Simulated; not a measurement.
# ZnCH3 on Ru (001), part 2 of 3

The task, for Ru: cut and relax a (001) slab, then find where and how strongly ZnCH3 adsorbs.

DFT PBE+D3(BJ), scalar-relativistic, plane waves, PAW. The steps go on from the part before.

## 4. Start: ZnCH3, top (Ru)

Input file input.yaml:

```yaml
crystal:
  lattice:
    - [5.3951895498, 0.0, 0.0]
    - [-2.6975947749, 4.6723712083, 0.0]
    - [0.0, 0.0, 27.708426996]
  atoms:
    - { symbol: Ru, position: [0.3333333333, 0.1666666667, 0.3067658803] }
    - { symbol: Ru, position: [0.3333333333, 0.6666666667, 0.3067658803] }
    - { symbol: Ru, position: [0.8333333333, 0.1666666667, 0.3067658803] }
    - { symbol: Ru, position: [0.8333333333, 0.6666666667, 0.3067658803] }
    - { symbol: Ru, position: [0.1666666667, 0.3333333333, 0.383742787] }
    - { symbol: Ru, position: [0.1666666667, 0.8333333333, 0.383742787] }
    - { symbol: Ru, position: [0.6666666667, 0.3333333333, 0.383742787] }
    - { symbol: Ru, position: [0.6666666667, 0.8333333333, 0.383742787] }
    - { symbol: Ru, position: [0.3333333333, 0.1666666667, 0.4605786803] }
    - { symbol: Ru, position: [0.3333333333, 0.6666666667, 0.4605786803] }
    - { symbol: Ru, position: [0.8333333333, 0.1666666667, 0.4605786803] }
    - { symbol: Ru, position: [0.8333333333, 0.6666666667, 0.4605786803] }
    - { symbol: Ru, position: [0.1666666667, 0.3333333333, 0.5355154255] }
    - { symbol: Ru, position: [0.1666666667, 0.8333333333, 0.5355154255] }
    - { symbol: Ru, position: [0.6666666667, 0.3333333333, 0.5355154255] }
    - { symbol: Ru, position: [0.6666666667, 0.8333333333, 0.5355154255] }
    - { symbol: Zn, position: [0.1666666667, 0.3333333333, 0.6322369031] }
    - { symbol: C, position: [0.1666666667, 0.3333333333, 0.702612605] }
    - { symbol: H, position: [-0.0357615021, 0.157015988, 0.7155942153] }
    - { symbol: H, position: [0.342984012, 0.3072225099, 0.7155942153] }
    - { symbol: H, position: [0.1927774901, 0.5357615021, 0.7155942153] }
basis:
  ecutwfc: 420
kpoints:
  mp_grid: { grid: [6, 6, 1] }
hamiltonian:
  xc: pbe
  dispersion: d3bj
scf:
  occupations: { method: gaussian, width: 0.1 }
output:
  forces: true
  eigenvalues: true
relax:
  adjacent_minimum: "off"
  f_tol: 0.03
  max_steps: 70
  constraints: [{ sites: [0, 1, 2, 3, 4, 5, 6, 7] }]
efield:
  axis: 3
  dipole_correction: true
  ramp_width: 0.04
```

The run is started by

```console
dft run input.yaml --threads 4 --pin off --max-ram 10240MiB --backend cpu --events-out ev --progress --plain --runs-dir out
```

Output:

```text
Warning: RAYON_NUM_THREADS=4 ignored (pool sized by the plan → 4); use --threads N
Engine: dft, aarch64-unknown-linux-gnu
Pseudopotentials: kind: paw
Pseudopotential: Ru, paw, valence charge 16, recommended cutoff 420 eV (normal), Ru.paw
Pseudopotential: Zn, paw, valence charge 12, recommended cutoff 420 eV (normal), Zn.paw
Pseudopotential: C, paw, valence charge 4, recommended cutoff 420 eV (normal), C.paw
Pseudopotential: H, paw, valence charge 1, recommended cutoff 420 eV (normal), H.paw
Functional definition: PBE
  parameter kappa = 0.804
  parameter beta = 0.06672455060314922
  exchange = pbe_x(kappa = kappa, mu = beta*pi^2/3)
  correlation = pbe_c(beta = beta)
Crystal: 21 atoms, lattice volume = 698.483 Å³
Basis set: ecut = 420 eV, 13539 PW (Γ), exchange–correlation on 80×80×384 points (8 copies of the dense FFT grid, shifted against one another)
Bands: 165, of which v1, the nominal top of the filled ones, is band 138 counted from 1 (137 counted from 0)
Symmetry: 3 space group operations
Space group: P3 (ITA 143), of the structure as read, at distance tolerance 8.9e-5 Å
k-points: 8 of 36 (time reversal used)
Non-local potential: Ru, projectors of the file, l = 0: 3, l = 1: 2, l = 2: 2, l = 3: 1
Non-local potential: Zn, projectors of the file, l = 0: 2, l = 1: 2, l = 2: 3, l = 3: 1
Non-local potential: C, projectors of the file, l = 0: 2, l = 1: 2, l = 2: 1
Non-local potential: H, projectors of the file, l = 0: 2, l = 1: 1
PAW form: soft (Blöchl's): semilocal exchange-correlation on the pseudo side does not see the compensation charge
PAW one-centre angular grid: Ru, 590 points (default); XC on 64 Gauss nodes
PAW one-centre angular grid: Zn, 590 points (default); XC on 64 Gauss nodes
PAW one-centre angular grid: C, 110 points (default); XC on 64 Gauss nodes
PAW one-centre angular grid: H, 110 points (default); XC on 64 Gauss nodes
Initial density: superposition of atomic densities (neutral atoms: chi_scale 0, normalization atom), corrected by the library's trained network
Initial wavefunctions: pseudopotential atomic-orbital guess
Functional: x = pbe(κ = 0.804, μ = 0.2195149727645171), c = pbe(β = 0.06672455060314922)
SCF iter   1: F=—  HF=-97677.108884 eV  |F-HF|=—  |Δ(HF+E_count)|=         —  Δρ=9.95e-3  dr2=5.47e0  ethr=1.77e-3  p=0.064 e·Å  D=1.67e-2 V/Å  ΔV_dip=-0.46 eV  dr2_dipole=9.05e-1  V_vac-E_F(+/−)=4.31/4.77 eV  ⟨swp⟩=7.8  Hψ=5777  notcnv=0
efield: sawtooth ramp at fractional position 0.9912 (placed from the atoms, in the widest stretch of the axis that holds none; the zero of the levels goes with the place), width 0.0400; the density the first Hamiltonian is built on has a dipole p = 0.064 e·Å; the dipole correction subtracts the counter field D = 1.67e-2 V/Å, which shifts the + side's vacuum level by -0.46 eV against the − side's; the planar-averaged density in the ramp window peaks in size at 9.4e-6 e/Å³
preconditioner: auto → LDOS  [metal: Δε(μ)=0.091 eV  Ē_g=4.971 eV  σ=0.100 eV  W_gap=0.46  n_scr=128 (ndim 8)  ℏωp=17.0 eV  f_vac=0.574  D(μ)=17.92/eV (n_scr^D=108)  β→1.0]
SCF iter   2: F=—  HF=-97676.971272 eV  |F-HF|=—  |Δ(HF+E_count)|=   1.38e-1  Δρ=5.13e-3  dr2=4.28e-1  ethr=1.77e-3  p=0.067 e·Å  D=1.74e-2 V/Å  ΔV_dip=-0.48 eV  dr2_dipole=1.02e-2  V_vac-E_F(+/−)=4.54/5.02 eV  ⟨swp⟩=1.2  Hψ=1526  notcnv=0  defer=44
SCF iter   3: F=—  HF=-97676.944564 eV  |F-HF|=—  |Δ(HF+E_count)|=   2.67e-2  Δρ=1.63e-3  dr2=4.15e-2  ethr=1.56e-4  p=0.066 e·Å  D=1.72e-2 V/Å  ΔV_dip=-0.48 eV  dr2_dipole=6.62e-3  V_vac-E_F(+/−)=4.60/5.08 eV  ⟨swp⟩=2.0  Hψ=2049  notcnv=0  defer=39
SCF iter   4: F=—  HF=-97676.940899 eV  |F-HF|=—  |Δ(HF+E_count)|=   3.67e-3  Δρ=6.38e-4  dr2=3.48e-3  ethr=1.51e-5  p=0.074 e·Å  D=1.92e-2 V/Å  ΔV_dip=-0.53 eV  dr2_dipole=2.20e-4  V_vac-E_F(+/−)=4.56/5.09 eV  ⟨swp⟩=2.9  Hψ=1788  notcnv=0  defer=39
SCF iter   5: F=—  HF=-97676.941492 eV  |F-HF|=—  |Δ(HF+E_count)|=   5.93e-4  Δρ=1.96e-4  dr2=4.00e-4  ethr=1.27e-6  p=0.073 e·Å  D=1.88e-2 V/Å  ΔV_dip=-0.52 eV  dr2_dipole=2.25e-5  V_vac-E_F(+/−)=4.57/5.09 eV  ⟨swp⟩=3.0  Hψ=2354  notcnv=0  defer=46
SCF iter   6: F=—  HF=-97676.941471 eV  |F-HF|=—  |Δ(HF+E_count)|=   2.03e-5  Δρ=6.85e-5  dr2=6.32e-5  ethr=1.46e-7  p=0.073 e·Å  D=1.88e-2 V/Å  ΔV_dip=-0.52 eV  dr2_dipole=2.63e-6  V_vac-E_F(+/−)=4.58/5.10 eV  ⟨swp⟩=3.0  Hψ=1824  notcnv=0  defer=46
SCF iter   7: F=-97676.941488 eV  HF=-97676.941484 eV  |F-HF|=3.60e-6  |Δ(HF+E_count)|=   1.28e-5  Δρ=2.79e-5  dr2=6.40e-6  ethr=8.18e-9  p=0.073 e·Å  D=1.89e-2 V/Å  ΔV_dip=-0.52 eV  dr2_dipole=3.74e-7  V_vac-E_F(+/−)=4.58/5.10 eV  ⟨swp⟩=15.8  Hψ=6391  notcnv=0
SCF 1 converged in 7 iterations: F = -97676.941488 eV  dr2 = 6.40e-6
relax step   1: F+E_penalty+E_count = -97676.94148777 eV  Δ(F+E_penalty+E_count) = +0.000e0 eV  max|allowed force component| = 1.229e0 eV/Å  Δτ_max = 0.0000 Å  (7 SCF iters, dr2 threshold 2.25e-5 eV, accepted)
[... 12 lines left out ...]
relax step   2: F+E_penalty+E_count = -97677.09422777 eV  Δ(F+E_penalty+E_count) = -1.527e-1 eV  max|allowed force component| = 5.072e-1 eV/Å  Δτ_max = 0.1948 Å  (6 SCF iters, dr2 threshold 9.44e-5 eV, accepted)
[... 9 lines left out ...]
relax step   3: F+E_penalty+E_count = -97677.12137065 eV  Δ(F+E_penalty+E_count) = -2.714e-2 eV  max|allowed force component| = 1.284e-1 eV/Å  Δτ_max = 0.1026 Å  (6 SCF iters, dr2 threshold 1.61e-5 eV, accepted)
[... 9 lines left out ...]
relax step   4: F+E_penalty+E_count = -97677.12267794 eV  Δ(F+E_penalty+E_count) = -1.307e-3 eV  max|allowed force component| = 2.817e-2 eV/Å  Δτ_max = 0.0074 Å  (6 SCF iters, dr2 threshold 1.06e-6 eV, accepted)
[... 7 lines left out ...]
relax step   5: F+E_penalty+E_count = -97677.12267810 eV  Δ(F+E_penalty+E_count) = -1.576e-7 eV  max|allowed force component| = 2.816e-2 eV/Å  Δτ_max = 0.0000 Å  (3 SCF iters, accepted)
SCF converged after 3 iterations
Free energy (F): -97677.122678 eV
Harris-Foulkes:  -97677.122678 eV  (|F-HF|=1.69e-8)
Internal energy: -97677.029593 eV  (E = F + TS)
E sigma→0 (E₀):  -97677.076136 eV
Entropy (-TS):   -0.093085 eV (-4.433 meV/atom)
Fermi energy:    4.458046 eV
Dipole field:    D = 0.004505 V/Å  (p = 0.017389 e·Å, saw-weighted, corrected)
Work function:   Φ+ = 4.9936 eV   Φ− = 5.1184 eV
Levels:          The Fermi level and band energies are counted from a zero that moves with the ramp; work functions are not
--- Per-component energies (eV) ---
  E_band       = -5721.407184
  E_kinetic    = 8479.493875
  E_local      = -560045.509462  (includes V_loc(G=0)·N_el)
  E_nonlocal   = 6138.768219
  E_hartree    = 273807.430509
  E_xc         = -3251.099351
  E_vxc        = -3959.800192  (∫ρ·V_xc dr)
  E_paw        = -57300.182707  (= ΣΔE_a)
  E_vpaw       = -3951.765965  (= ΣTr[D̂ρ^β])
  E_aug_tail   = -0.007525  (compensation charges beyond the density's cutoff)
  E_efield     = 0.000039  (sawtooth field / dipole correction)
  E_vefield    = 2.531417  (∫n·V_field dr)
  E_ewald      = 234501.989496
  E_disp       = -7.912687  (pairwise vdW)
  E_smearing   = -0.093085  (= −TS)
  E_closure    = -0.000000  (closes the sum)
  Σ components = -97677.122678   (vs F -97677.122678, Δ=0.00e0)
--- Forces (eV/Å), atoms counted from 1 ---
  atom   1  Ru    -0.00482529     0.00282954     0.45110242
  atom   2  Ru    -0.00003780    -0.00559359     0.45110242
  atom   3  Ru     0.00486309     0.00276406     0.45110242
  atom   4  Ru     0.00000000     0.00000000     0.44442760
  atom   5  Ru    -0.00000000     0.00000000    -0.44540377
  atom   6  Ru    -0.01070006    -0.00613139    -0.45170092
  atom   7  Ru     0.00004009     0.01233222    -0.45170092
  atom   8  Ru     0.01065997    -0.00620082    -0.45170092
  atom   9  Ru     0.00887797    -0.00513488     0.00531534
  atom  10  Ru     0.00000795     0.01025599     0.00531534
  atom  11  Ru    -0.00888592    -0.00512111     0.00531534
  atom  12  Ru     0.00000000    -0.00000000    -0.01824486
  atom  13  Ru    -0.00000000     0.00000000     0.00566459
  atom  14  Ru     0.01968306     0.01133196     0.00063659
  atom  15  Ru    -0.00002776    -0.02271201     0.00063659
  atom  16  Ru    -0.01965530     0.01138004     0.00063659
  atom  17  Zn     0.00000000     0.00000000     0.02326428
  atom  18  C     -0.00000000    -0.00000000    -0.02815831
  atom  19  H      0.00208139     0.00200287     0.00080085
  atom  20  H     -0.00277523     0.00080110     0.00080085
  atom  21  H      0.00069384    -0.00280397     0.00080085
  max |Σ_I F_I| component: 1.23e-5 eV/Å
--- Band table (eV; the first three rows and the last of 8) ---
  k-point 0: bands = ["-68.8077", "-68.7000", "-68.6619", "-68.6495", "-68.6495", "-68.6210", "-68.6126", "-68.6126", "-68.3088", "-68.2341", "-68.2186", "-68.2186", "-68.1599", "-68.1337", "-68.1276", "-68.1276", "-39.2113", "-39.2113", "-39.2044", "-39.1766", "-39.1439", "-39.1439", "-39.1420", "-38.8128", "-38.8078", "-38.8078", "-38.7331", "-38.7326", "-38.7326", "-38.7072", "-38.5780", "-38.5780", "-38.5764", "-38.4843", "-38.4739", "-38.4739", "-38.4302", "-38.4302", "-38.4269", "-38.3633", "-38.3584", "-38.3584", "-38.3511", "-38.3511", "-38.2665", "-38.2665", "-38.1943", "-38.1784", "-38.1784", "-38.1210", "-38.0933", "-38.0919", "-38.0919", "-38.0462", "-38.0329", "-38.0230", "-38.0230", "-37.9618", "-37.9617", "-37.9617", "-37.8596", "-37.8596", "-37.7886", "-37.7886", "-7.3173", "-3.1377", "-2.0890", "-1.9146", "-1.8724", "-1.8724", "-1.7435", "-1.7435", "-1.7196", "-1.6984", "-1.6984", "-1.6214", "-1.6012", "-1.6012", "-1.5463", "-1.4773", "-1.4773", "-1.4679", "-1.1765", "-0.6390", "-0.6345", "-0.6345", "-0.2101", "-0.2101", "-0.1907", "-0.1169", "-0.0947", "-0.0947", "0.0401", "0.0401", "0.5824", "0.5867", "0.5867", "0.9521", "1.5461", "1.5461", "1.6761", "1.6761", "1.6848", "1.7236", "1.7236", "1.8059", "1.8059", "1.8109", "1.8579", "1.9710", "2.3504", "2.3504", "2.4860", "2.4860", "2.7547", "2.9504", "2.9504", "2.9736", "3.0461", "3.0603", "3.0603", "3.2813", "3.4281", "3.4281", "3.5951", "3.5951", "4.1920", "4.5531", "4.5531", "4.5879", "4.6022", "4.6022", "4.6301", "4.6301", "4.6386", "5.2345", "5.4420", "5.4420", "5.5268", "5.5268", "5.5868", "5.6496", "5.6496", "5.8627", "5.8703", "5.8703", "5.8798", "5.8798", "5.8803", "6.0869", "6.0869", "6.0925", "6.4694", "6.4822", "6.4822", "6.5489", "6.5489", "6.5489", "6.7517", "6.7517", "6.9040", "7.5556", "7.7287", "7.7287", "8.0855"]
[... 3 lines left out ...]
--- Relaxed structure (5 steps of the walk, 5 accepted, 0 SCFs on fresh bases) ---
  F+E_penalty+E_count = -97677.12267810 eV   max|allowed force component| = 2.816e-2 eV/Å
  atoms:
    - { symbol: Ru, position: [0.3333333333333334, 0.16666666666666674, 0.30676588030000007] }
    - { symbol: Ru, position: [0.3333333333333335, 0.6666666666666669, 0.30676588030000007] }
    - { symbol: Ru, position: [0.8333333333333335, 0.1666666666666667, 0.30676588030000007] }
    - { symbol: Ru, position: [0.8333333333333335, 0.6666666666666669, 0.30676588030000007] }
    - { symbol: Ru, position: [0.1666666666666667, 0.3333333333333334, 0.38374278700000003] }
    - { symbol: Ru, position: [0.16666666666666674, 0.8333333333333335, 0.38374278700000003] }
    - { symbol: Ru, position: [0.6666666666666669, 0.3333333333333333, 0.38374278700000003] }
    - { symbol: Ru, position: [0.6666666666666667, 0.8333333333333334, 0.38374278700000003] }
    - { symbol: Ru, position: [0.3337915228692278, 0.16620140654521687, 0.46031104693382946] }
    - { symbol: Ru, position: [0.3337985934547834, 0.6675901163240111, 0.46031104693382946] }
    - { symbol: Ru, position: [0.8324098836759891, 0.16620847713077233, 0.46031104693382946] }
    - { symbol: Ru, position: [0.8333333333333335, 0.6666666666666669, 0.4606415577678398] }
    - { symbol: Ru, position: [0.1666666666666667, 0.3333333333333334, 0.5342177841536623] }
    - { symbol: Ru, position: [0.1678909505586672, 0.8339410066502937, 0.536001898685599] }
    - { symbol: Ru, position: [0.6660500560916266, 0.33210904944133285, 0.536001898685599] }
    - { symbol: Ru, position: [0.6660589933497066, 0.8339499439083738, 0.536001898685599] }
    - { symbol: Zn, position: [0.1666666666666667, 0.3333333333333334, 0.622531424031523] }
    - { symbol: C, position: [0.1666666666666667, 0.3333333333333334, 0.6929622679315233] }
    - { symbol: H, position: [-0.03575952797268764, 0.15510696150822992, 0.7063752055545643] }
    - { symbol: H, position: [0.3448930384917702, 0.30913351051908255, 0.7063752055545643] }
    - { symbol: H, position: [0.19086648948091745, 0.5357595279726876, 0.7063752055545643] }
```

It took 4.1 min on 4 threads of Arm Neoverse N1, shared host; peak memory 2.6 GiB.

The steps of the relaxation:

```
step  energy from step 1 (eV/cell)  largest force component (eV/Å)
   1                        0.0000                          1.2293
   2                       -0.1527                          0.5072
   3                       -0.1799                          0.1284
   4                       -0.1812                          0.0282
   5                       -0.1812                          0.0282
```

Step 1 is the start.

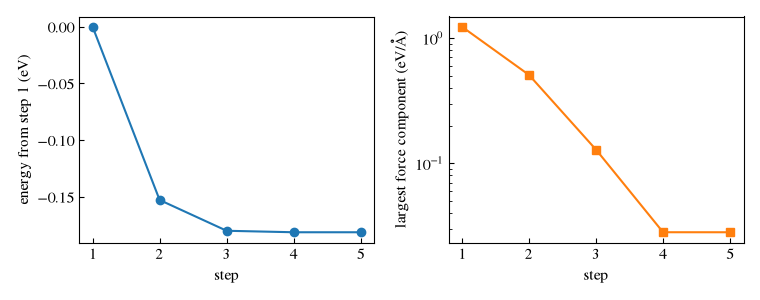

Energy and largest force along the relaxation.

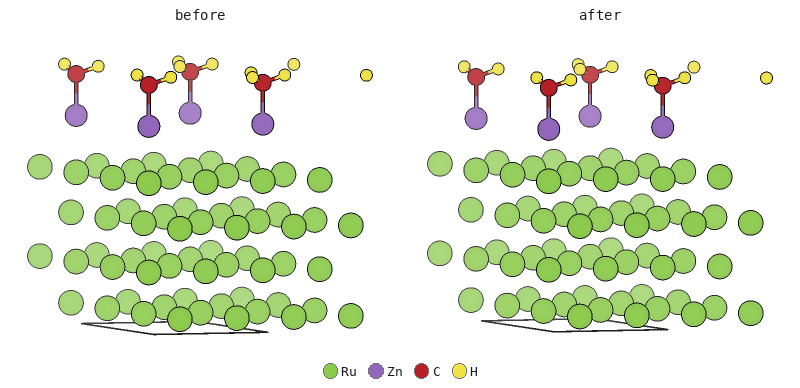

Before and after, at one scale.

Read from this run: work function 4.99 eV (top face), 5.12 eV (bottom face); dipole along +c 0.017 e·Å per cell.

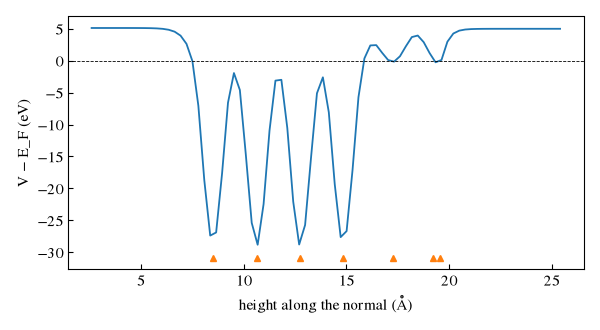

Plane-averaged electrostatic potential energy of an electron across the slab, counted from the Fermi level; triangles mark the atomic planes. The flat parts are the vacuum levels.

(Part 2 of 3 ends here.)
